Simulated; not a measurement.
# LiBr (Fm-3m): phonons and vibrational spectra, part 2 of 3

Wanted: phonon frequencies of LiBr (Fm-3m) and what follows from them.

DFT PBE, scalar-relativistic, plane waves, PAW.

So far. Step 3 (Relaxing to small forces for the phonons): The forces vanish by symmetry and the pressure is 0.002 GPa, within the tolerances set. The cell now holds 20.92 Å³/atom. The relaxed cell has a = 5.511 Å (conventional setting).

**4. Modes at Γ**

The zone centre comes first: it holds the modes that light can see, as far as symmetry allows. The response to a homogeneous field gives the Born charges and the dielectric tensor.

input.yaml reads:

```yaml
crystal:
  lattice:
    - [0.0, 2.7554040619, 2.7554040619]
    - [2.7554040619, 0.0, 2.7554040619]
    - [2.7554040619, 2.7554040619, 0.0]
  atoms:
    - { symbol: Li, position: [0.0, 0.0, 0.0] }
    - { symbol: Br, position: [0.5, 0.5, 0.5] }
kpoints:
  mp_grid: { grid: [8, 8, 8] }
hamiltonian:
  xc: pbe
scf:
  occupations: { method: fixed }
output:
  eigenvalues: true
phonons:
  method: dfpt
  dielectric: true
  rigid_motions: translations
```

The run is started by

```console
> dft run input.yaml --threads 4 --pin off --max-ram 7168MiB --backend cpu --events-out ev --progress --plain --runs-dir out
```

Numbers of over 12 decimals in the logs are rounded to 6 here.

The program printed:

```text
[...]
Crystal: 2 atoms, lattice volume = 41.839 Å³
Basis set: ecut = 420 eV, 869 PW (Γ), exchange–correlation on 54×54×54 points (8 copies of the dense FFT grid, shifted against one another)
Bands: 9, of which v1, the nominal top of the filled ones, is band 5 counted from 1 (4 counted from 0)
Symmetry: 48 space group operations
k-points: 59 of 512 (irreducible under 8 space group operations, time reversal used)
[...]
SCF iter   1: F=—  HF=-2990.959427 eV  |F-HF|=—  |Δ(HF+E_count)|=         —  Δρ=3.94e-4  dr2=1.08e-4  ethr=1.77e-3  ⟨swp⟩=5.5  Hψ=3314  notcnv=0  defer=107
[...]
SCF iter   7: F=-2990.959438 eV  HF=-2990.959438 eV  |F-HF|=9.55e-12  |Δ(HF+E_count)|=  5.26e-10  Δρ=1.62e-7  dr2=1.49e-11  ethr=1.00e-12  ⟨swp⟩=8.2  Hψ=3689  notcnv=0
SCF 1 converged in 7 iterations: F = -2990.959438 eV  dr2 = 1.49e-11
[...]
DFPT response loops at Γ: preconditioner auto → none (the input reference at scf.mixing.eps_inf says where Resta's filter doesn't serve); β = 0.50; Broyden in place of MSR1
SCF converged after 7 iterations
Free energy (F): -2990.959438 eV
[...]
Internal energy: -2990.959438 eV  (E = F + TS)
E sigma→0 (E₀):  -2990.959438 eV
Fermi energy:    1.994799 eV
[...]
--- Band table (eV; the first three rows and the last of 59) ---
[...]
--- Phonons (Γ-DFPT): 2 representative perturbations + reference, on 59 of 512 k-points (Σ response iterations 7) ---
  k mesh reduced under 8 symmetry operations, with k and −k counted as one. Each operation leaves every solved perturbation unchanged. A smaller set is not considered because the run solves the response to a homogeneous field
  ASR residual: 1.734e-4 → 0.000e0 eV/Å²; symmetrization residual: 5.174e-7 eV/Å²
  ASR residual per site (eV/Å²): 8.04e-5 1.73e-4
  Γ frequencies (cm⁻¹): 0.00 0.00 0.00 140.97 140.97 140.97
  ε∞ (high-frequency dielectric tensor):
        3.412865     0.000000     0.000000
        0.000000     3.412865    -0.000000
        0.000000     0.000000     3.412865
  ε⁰ (static dielectric tensor: ions relaxed, cell fixed):
       17.680442     0.000000     0.000000
        0.000000    17.680442     0.000000
        0.000000     0.000000    17.680442
  ε⁰ − ε∞ (ionic part):
       14.267577     0.000000     0.000000
        0.000000    14.267577     0.000000
        0.000000     0.000000    14.267577
  softest optical mode at Γ: 140.97 cm⁻¹; the repairs (sum rule, projections) moved no ω² at Γ by more than (1.81 cm⁻¹)²
  Born effective charges Z* (e; rows j = field, columns β = displacement):
    site 0:
         1.24072    0.00000    0.00000
        -0.00000    1.24072    0.00000
         0.00000   -0.00000    1.24072
    site 1:
        -1.24072   -0.00000   -0.00000
         0.00000   -1.24072    0.00000
         0.00000    0.00000   -1.24072
  Z* charge neutrality: 3.251e-5 e pre-enforcement
  k-mesh period / interband length: 31.2 Å / 1.51 Å = 20.69 at k = (0.0000, 0.0000, 0.0000), direct gap 4.915 eV — 14 or more, which is no proof of convergence
  optical modes at Γ without the LO–TO term, one row a degenerate level:
      ω (cm⁻¹)  modes    IR ((D/Å)²/amu)
        140.97      3            16.6856
  optical modes at Γ + LO–TO along q̂ = [1.0000, 0.0000, 0.0000]:
      ω (cm⁻¹)  modes    IR ((D/Å)²/amu)
        140.97      2            11.1237
        320.86      1             5.5619
  optical modes at Γ + LO–TO along q̂ = [0.0000, 1.0000, 0.0000]:
      ω (cm⁻¹)  modes    IR ((D/Å)²/amu)
        140.97      2            11.1237
        320.86      1             5.5619
  optical modes at Γ + LO–TO along q̂ = [0.0000, 0.0000, 1.0000]:
      ω (cm⁻¹)  modes    IR ((D/Å)²/amu)
        140.97      2            11.1237
        320.86      1             5.5619
```

Wall time 2.3 s (4 threads of Arm Neoverse V2, shared host); peak memory 0.36 GiB; 8.2 s of CPU time.

Numbers from this step:

- sum-rule residual before enforcement: 1.73e-4 eV/Å²
- miss of the charge sum rule: 3.25e-5 e
- point group: m-3m
- highest optical mode at the zone centre (no LO-TO term): 141.0 cm⁻¹
- lowest optical zone-centre mode: 141.0 cm⁻¹
- mean high-frequency dielectric constant: 3.413
- largest Born charge (third of the trace): 1.241 e
- mean static dielectric constant: 17.68
- top of the zone-centre spectrum with the field: 320.9 cm⁻¹

Without the LO-TO term. Patterns of degenerate modes are one choice out of their space. Modes at Γ, with each element's share of the kinetic energy:

| mode | frequency (cm⁻¹) | symmetry | Li % | Br % |
| --- | --- | --- | --- | --- |
| 1 | 0.0 | acoustic | 8 | 92 |
| 2 | 0.0 | acoustic | 8 | 92 |
| 3 | 0.0 | acoustic | 8 | 92 |
| 4 | 141.0 | T1u | 92 | 8 |
| 5 | 141.0 | T1u | 92 | 8 |
| 6 | 141.0 | T1u | 92 | 8 |

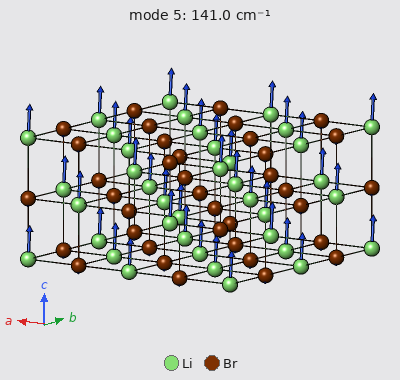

Displacement patterns of mode 5 at Γ; arrows are exaggerated. 2×2×1 conventional cells are drawn. Some periodic images of atoms are drawn too.

Optical modes at the zone centre, without and with the macroscopic field of the longitudinal modes; each column is sorted by frequency, so a row need not hold one and the same mode. Modes with and without the field, by row:

| rank among optical modes | no field (cm⁻¹) | q along (1, 0, 0) (cm⁻¹) |
| --- | --- | --- |
| 1 | 141 | 141 |
| 2 | 141 | 141 |
| 3 | 141 | 320.9 |

Born charge (rows field, columns displacement) (e), principal values of the symmetric part by kind of site:

| atom | atoms with these values | low | middle | high | mean |
| --- | --- | --- | --- | --- | --- |
| Li1 | 1 | 1.24 | 1.24 | 1.24 | 1.24 |
| Br2 | 1 | -1.24 | -1.24 | -1.24 | -1.24 |

In full for Br2:

```
-1.24  0.00  0.00
 0.00 -1.24  0.00
 0.00  0.00 -1.24
```

High-frequency dielectric tensor:

```
3.41 0.00 0.00
0.00 3.41 0.00
0.00 0.00 3.41
```

Static dielectric tensor (ions relaxed, fixed cell):

```
17.68  0.00  0.00
 0.00 17.68  0.00
 0.00  0.00 17.68
```

Transverse modes. Infrared lines, with heights relative to the strongest:

| position (cm⁻¹) | label | relative intensity |
| --- | --- | --- |
| 141 | T1u | 100 |

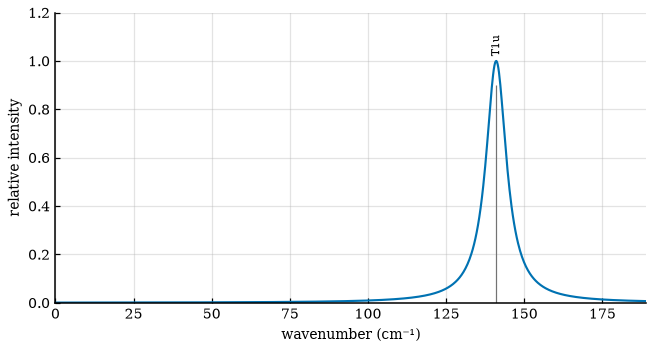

The infrared spectrum, broadened with Lorentzians of width 8 cm⁻¹; bars mark the lines.

Before it was imposed, the acoustic sum rule was missed by 1.7e-4 eV/Å² and the charge sum rule by 3.3e-5 e. Small misses are needed for a sound result but don't prove that mesh and cutoff are converged. The lowest optical mode is real, 141 cm⁻¹.

**5. Response at finite wavevector**

Stability and thermal properties need the whole zone. Linear response on a 4×4×4 q mesh gives force constants as far as a supercell of that size would, and the tensors from the zone-centre run are typed in so that the long-range dipole term is interpolated apart.

input.yaml, the sections that differ from step 4:

```yaml
phonons:
  method: dfpt
  qmesh: [4, 4, 4]
  temperatures: { t_max: 1000, t_step: 50 }
  qpath:
    path:
      - [[0.0, 0.0, 0.0], [0.5, 0.0, 0.5], [0.625, 0.25, 0.625]]
      - [[0.375, 0.375, 0.75], [0.0, 0.0, 0.0], [0.5, 0.5, 0.5], [0.5, 0.25, 0.75], [0.5, 0.0, 0.5]]
    npoints: 10
  non_analytic_term:
    high_frequency_dielectric_tensor: [[3.4129, 0.0, 0.0], [0.0, 3.4129, 0.0], [0.0, 0.0, 3.4129]]
    born_effective_charges:
      - { species: Li, tensor: [[1.2407, 0.0, 0.0], [0.0, 1.2407, 0.0], [0.0, 0.0, 1.2407]] }
      - { species: Br, tensor: [[-1.2407, 0.0, 0.0], [0.0, -1.2407, 0.0], [0.0, 0.0, -1.2407]] }
    source: "zone-centre run at this cell"
# crystal, kpoints, hamiltonian, scf, output: as in step 4
```

The program printed:

```text
[...]
Crystal: 2 atoms, lattice volume = 41.839 Å³
Basis set: ecut = 420 eV, 869 PW (Γ), exchange–correlation on 54×54×54 points (8 copies of the dense FFT grid, shifted against one another)
Bands: 9, of which v1, the nominal top of the filled ones, is band 5 counted from 1 (4 counted from 0)
Symmetry: 48 space group operations
k-points: 29 of 512
[...]
SCF iter   1: F=—  HF=-2990.959431 eV  |F-HF|=—  |Δ(HF+E_count)|=         —  Δρ=4.37e-4  dr2=1.37e-4  ethr=1.77e-3  ⟨swp⟩=5.5  Hψ=1624  notcnv=0  defer=50
[...]
SCF iter   6: F=-2990.959438 eV  HF=-2990.959438 eV  |F-HF|=4.55e-13  |Δ(HF+E_count)|=  6.82e-12  Δρ=5.06e-8  dr2=1.09e-12  ethr=1.00e-12  ⟨swp⟩=10.0  Hψ=1611  notcnv=0
SCF 1 converged in 6 iterations: F = -2990.959438 eV  dr2 = 1.09e-12
[...]
NSCF: frozen V_eff on 29 k-points
[...]
DFPT response loops at q = (0, 0, 0) (fractional): preconditioner auto → none (the input reference at scf.mixing.eps_inf says where Resta's filter doesn't serve); β = 0.50; Broyden in place of MSR1
[...]
SCF converged after 6 iterations
Free energy (F): -2990.959438 eV
[...]
Internal energy: -2990.959438 eV  (E = F + TS)
E sigma→0 (E₀):  -2990.959438 eV
Fermi energy:    1.994796 eV
[...]
--- Band table (eV; the first three rows and the last of 29) ---
[...]
--- Phonons (Γ-DFPT): 2 representative perturbations + reference (Σ response iterations 7) ---
  ASR residual: 8.243e-5 → 0.000e0 eV/Å²; symmetrization residual: 2.980e-7 eV/Å²
  ASR residual per site (eV/Å²): 8.24e-5 5.32e-6
  Γ frequencies (cm⁻¹): 0.00 0.00 0.00 140.97 140.97 140.97
--- Phonons (arbitrary-q DFPT): 8 irreducible q on the 4×4×4 mesh ---
  q = [0.0000, 0.0000, 0.0000] (star 1, of the zone-centre solve; hermiticity 1.28e-6, symmetrization 7.02e-13): -0.00 0.00 0.00 140.97 140.97 140.97
  q = [0.0000, 0.0000, 0.2500] (star 8, 2 solved perturbations on 288 of 512 k-point pairs; hermiticity 3.59e-7, symmetrization 1.96e-13): 45.96 45.96 88.75 155.65 155.65 332.49
[...]
q = [0.0000, 0.2500, 0.2500] (star 6, 4 solved perturbations in 528 linear systems a pass and spin channel, the states on 164 of 512 k-point pairs; hermiticity 2.55e-7, symmetrization 1.18e-13): 58.80 58.80 90.53 148.67 148.67 259.60
[...]
sum rule: each row above includes the acoustic sum rule's correction from the zone centre's row sums; it moved no ω² by more than (1.80 cm⁻¹)²
  mesh force constants: q→R imaginary residual 1.12e-18; ASR residual 8.243e-5 → 0.000e0 eV/Å²; symmetrization residual 3.109e-15 eV/Å²
  interpolated dispersion: 63 rows × 6 modes
  density of states and harmonic sums: on the 20×20×20 q-mesh, interpolated from the force constants of a 4×4×4 supercell (with the dipole–dipole term of supplied tensors)
  largest difference from the sums on the solved wave vectors: F 1.20e-2 eV, S 1.60e-5 and C_V 3.99e-6 eV/K
  zero-point energy: 0.051833 eV/cell   skipped modes (ω ≤ 0): 3   left out of the sums: 6.25e-5 of the cell's modes: C_V's classical limit lies that fraction below 3 k_B per atom; for a crystal, a wire or a layer, F and S can be off by more, and a phonons.interpolated_qmesh denser along its periods is the remedy for the sampling
```

Elapsed: 33 s, on 4 threads; peak memory 0.68 GiB.

Numbers from this step:

| Quantity | Value |
| --- | --- |
| sum-rule residual before enforcement | 8.24e-5 eV/Å² |
| lowest frequency on the path | 0 cm⁻¹ |
| highest frequency on the path or at a solved wavevector | 345.3 cm⁻¹ |
| mean frequency | 139.4 cm⁻¹ |
| Debye temperature (second moment) | 291 K |
| logarithmic mean frequency | 122.5 cm⁻¹ |
| lowest mode on the q mesh (acoustic modes at Γ apart) | 45.96 cm⁻¹ |
| zero-point energy per atom | 25.92 meV |
| heat capacity at 300 K | 23.83 J/(mol atoms K) |
| vibrational entropy at 300 K | 38.79 J/(mol atoms K) |
| edges of the widest gap between branches, on path and mesh | 122.1, 140.3 cm⁻¹ |

Frequencies (cm⁻¹) solved at each irreducible wavevector; negative means imaginary. Frequencies by wavevector, by row:

| q in reciprocal lattice units | star | mode 1 | mode 2 | mode 3 | mode 4 | mode 5 | mode 6 |
| --- | --- | --- | --- | --- | --- | --- | --- |
| 0 0 0 | 1 | 0 | 0 | 0 | 141 | 141 | 141 |
| 0 0 0.25 | 8 | 46 | 46 | 88.8 | 155.7 | 155.7 | 332.5 |
| 0 0 -0.5 | 4 | 61.6 | 61.6 | 122.1 | 170.6 | 170.6 | 345.3 |
| 0 0.25 0.25 | 6 | 58.8 | 58.8 | 90.5 | 148.7 | 148.7 | 259.6 |
| 0 0.25 -0.5 | 24 | 72.2 | 86.9 | 110.6 | 159.4 | 167.9 | 249.4 |
| 0 0.25 -0.25 | 12 | 62 | 85.2 | 107.5 | 159.4 | 166.5 | 288.4 |
| 0 -0.5 -0.5 | 3 | 77.1 | 77.1 | 113.9 | 150.5 | 150.5 | 169 |
| 0.25 -0.5 -0.25 | 6 | 88.3 | 100.2 | 100.2 | 163.3 | 163.3 | 212.1 |

Interpolated from a 4×4×4 q mesh, with the LO-TO term (at Γ the limit along the path; where Γ stands inside the path, tables give the limit on arrival). Phonon branches along the path, in cm⁻¹:

| point | branch 1 | branch 2 | branch 3 | branch 4 | branch 5 | branch 6 |
| --- | --- | --- | --- | --- | --- | --- |
| Γ | 0 | 0 | 0 | 141 | 141 | 321 |
| X | 77 | 77 | 114 | 150 | 150 | 169 |
| U | 76 | 100 | 108 | 164 | 166 | 215 |
| jump to K | 76 | 100 | 108 | 164 | 166 | 215 |
| Γ | 0 | 0 | 0 | 141 | 141 | 321 |
| L | 62 | 62 | 122 | 171 | 171 | 345 |
| W | 88 | 100 | 100 | 163 | 163 | 212 |
| X | 77 | 77 | 114 | 150 | 150 | 169 |

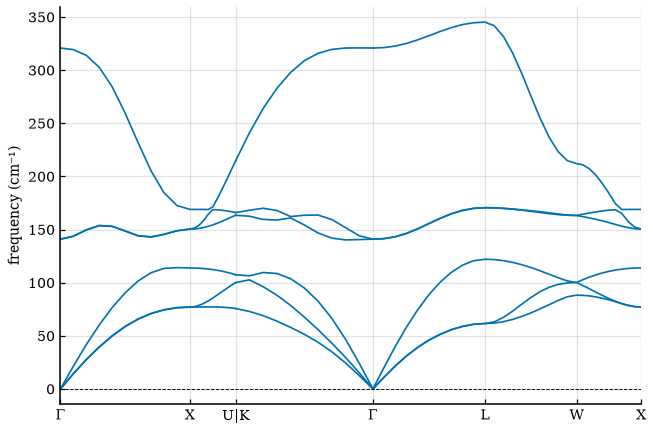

Phonon branches along the path.

The phonon density of states has structure finer than the step of the table below, so its rows give means over 20 cm⁻¹, whole bins alone (the curve runs from 2.5 to 348 cm⁻¹). Peaks (cm⁻¹: height): 77.5: 0.0624, 107.5: 0.0724, 167.5: 0.130.

Tetrahedra on a 20×20×20 mesh, mean over bins of 5 cm-1. Interpolated from a 4×4×4 q mesh. Table of phonon density of states by wavenumber; means over each step:

| wavenumber (cm⁻¹) | phonon density of states (1/cm⁻¹/cell) |
| --- | --- |
| 20 | 0.00148 |
| 40 | 0.00822 |
| 60 | 0.0358 |
| 80 | 0.0484 |
| 100 | 0.0371 |
| 120 | 0.0189 |
| 140 | 0.00994 |
| 160 | 0.0808 |
| 180 | 0.0116 |
| 200 | 0.00361 |
| 220 | 0.00585 |
| 240 | 0.00614 |
| 260 | 0.00644 |
| 280 | 0.00692 |
| 300 | 0.00785 |
| 320 | 0.00862 |

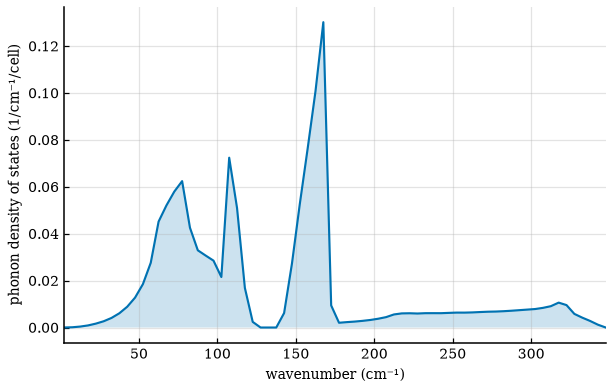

Phonon density of states, plotted against wavenumber.

The partial phonon density of states has structure finer than the step of the table below, so its rows give means over 20 cm⁻¹, whole bins alone (the curve runs from -10 to 366 cm⁻¹). Peaks (cm⁻¹: height): Br 75.0: 0.0596, 110.4: 0.0652; Li 167.1: 0.108.

Phonopy on the run's constants, 17x17x17 mesh, Gaussian sigma 2.7 cm-1. Interpolated from a 4×4×4 q mesh. The partial phonon density of states by wavenumber; means over each step; values in 1/cm⁻¹/cell:

| wavenumber (cm⁻¹) | Br | Li |
| --- | --- | --- |
| 0 | 5.5e-5 | 4.1e-6 |
| 20 | 0.00143 | 1.0e-4 |
| 40 | 0.00785 | 3.5e-4 |
| 60 | 0.0350 | 6.7e-4 |
| 80 | 0.0475 | 9.2e-4 |
| 100 | 0.0361 | 7.3e-4 |
| 120 | 0.0189 | 3.2e-4 |
| 140 | 4.8e-4 | 0.00950 |
| 160 | 0.00180 | 0.0792 |
| 180 | 1.0e-4 | 0.0114 |
| 200 | 2.4e-5 | 0.00368 |
| 220 | 3.0e-5 | 0.00569 |
| 240 | 4.2e-5 | 0.00570 |
| 260 | 6.8e-5 | 0.00662 |
| 280 | 1.0e-4 | 0.00710 |
| 300 | 1.6e-4 | 0.00770 |
| 320 | 2.6e-4 | 0.00801 |
| 340 | 2.6e-5 | 0.00222 |

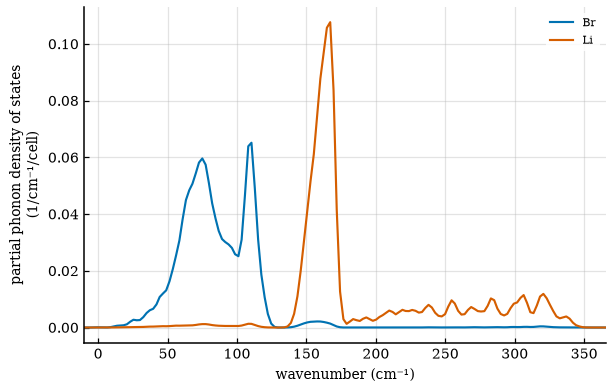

Partial phonon density of states against wavenumber.

Second derivatives of the energy by pair, one row for each kind of neighbour of each atom listed. Each entry sums the pair over the periodic images of the supercell that the q mesh stands for, and in a polar crystal it holds the long-range dipole part too. Force constants by pair, by row:

| atom | neighbour | distance (Å) | third of the trace (eV/Å²) | along the pair's line (eV/Å²) |
| --- | --- | --- | --- | --- |
| Li1 | itself | 0 | 1.039 | – |
| Li1 | Br | 2.755 | -0.1524 | -0.1698 |
| Li1 | Li | 3.897 | 0.0211 | -0.1824 |
| Li1 | Br | 4.772 | -0.0102 | 0.0766 |
| Li1 | Li | 5.511 | -0.0759 | -0.2059 |
| Li1 | Br | 6.161 | 0.0119 | 0.0712 |
| Li1 | Li | 6.749 | -0.0047 | -0.0412 |
| Br2 | itself | 0 | 2.318 | – |
| Br2 | Li | 2.755 | -0.1524 | -0.1698 |
| Br2 | Br | 3.897 | -0.1153 | -0.508 |
| Br2 | Li | 4.772 | -0.0102 | 0.0766 |
| Br2 | Br | 5.511 | -0.0051 | -0.0634 |
| Br2 | Li | 6.161 | 0.0119 | 0.0712 |
| Br2 | Br | 6.749 | -0.0072 | -0.041 |

Harmonic thermodynamic functions per atom, from the density of states. Interpolated from a 4×4×4 q mesh. Thermodynamic functions, by row:

| T (K) | F_vib (meV/atom) | S (J/mol-atom/K) | C_V (J/mol-atom/K) |
| --- | --- | --- | --- |
| 0 | 25.92 | 0 | 0 |
| 50 | 25.06 | 5.352 | 9.909 |
| 100 | 19.71 | 15.08 | 17.88 |
| 200 | -3.88 | 29.34 | 22.61 |
| 300 | -39.47 | 38.79 | 23.83 |
| 400 | -83.42 | 45.72 | 24.3 |
| 500 | -133.7 | 51.17 | 24.53 |
| 600 | -189.2 | 55.65 | 24.65 |
| 700 | -248.8 | 59.46 | 24.73 |
| 800 | -312.2 | 62.76 | 24.78 |
| 900 | -378.8 | 65.68 | 24.81 |
| 1000 | -448.3 | 68.3 | 24.84 |

Harmonic mean-square displacement, third of the trace. Interpolated from a 4×4×4 q mesh. Mean square displacements, by row:

| T (K) | Li1 U_eq (Å²) | Br2 U_eq (Å²) |
| --- | --- | --- |
| 0 | 0.01367 | 0.00276 |
| 100 | 0.0174 | 0.00632 |
| 300 | 0.03861 | 0.01764 |
| 600 | 0.07435 | 0.03503 |

Symmetry leaves 8 wavevectors to solve. The lowest mode among them, the acoustic zeros apart, lies at q = (0, 0, 0.25) and is real, 46.0 cm⁻¹.

[end of part 2 of 3]

[Logs are printed without paths, hosts, clocks, repeated set-up lines and the standing remarks that a program may print on its own settings, such as how far it seeks lower states.]

[Hosts, paths, dates, database ids (printed as entryN), source tags and the programs' standing remarks are cut or masked in the printed files.]
